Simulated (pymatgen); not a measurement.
# MoSi₂ seen with X-rays and with neutrons

MoSi₂ (space group I4/mmm, No. 139); a = 3.200 Å and c = 7.861 Å. Both patterns were computed from this one structure by kinematic theory, for Co Kα radiation (1.7903 Å) and neutrons of 1.1545 Å (nuclear scattering alone). The axis Q = 4π sin θ/λ doesn’t depend on the wavelength, so lines of the same planes stand at the same place.

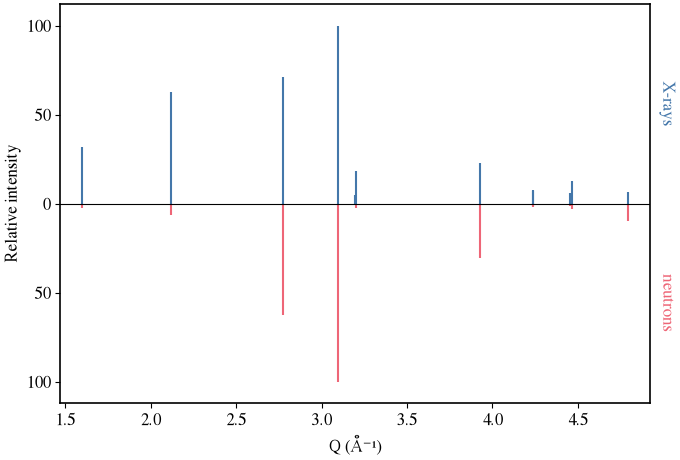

(103), at d = 2.027 Å, is the strongest line with both in the range shown. (101) goes from 63 % with X-rays to 6 % with neutrons. X-rays scatter from electrons, so Mo with 42 of them outweighs Si with 14, and the atoms' scattering falls off towards high Q. Neutrons scatter from nuclei, without such a fall-off, and with scattering lengths that have nothing to do with the number of electrons: 6.7 fm for Mo and 4.1 fm for Si. The X-ray pattern was computed with the atoms at rest, the neutron pattern with a B factor of 0.6 Å². Both patterns are scaled to their strongest line in the range shown; lines under about 0.5 % are missing.

Measured cost of the runs behind these results (pymatgen, Si2Mo), all on 1 thread of Arm Neoverse N1, shared host:

| run | wall time |
| --- | --- |
| X-ray powder pattern | 2.5 s |
| neutron powder pattern | 3.6 s |
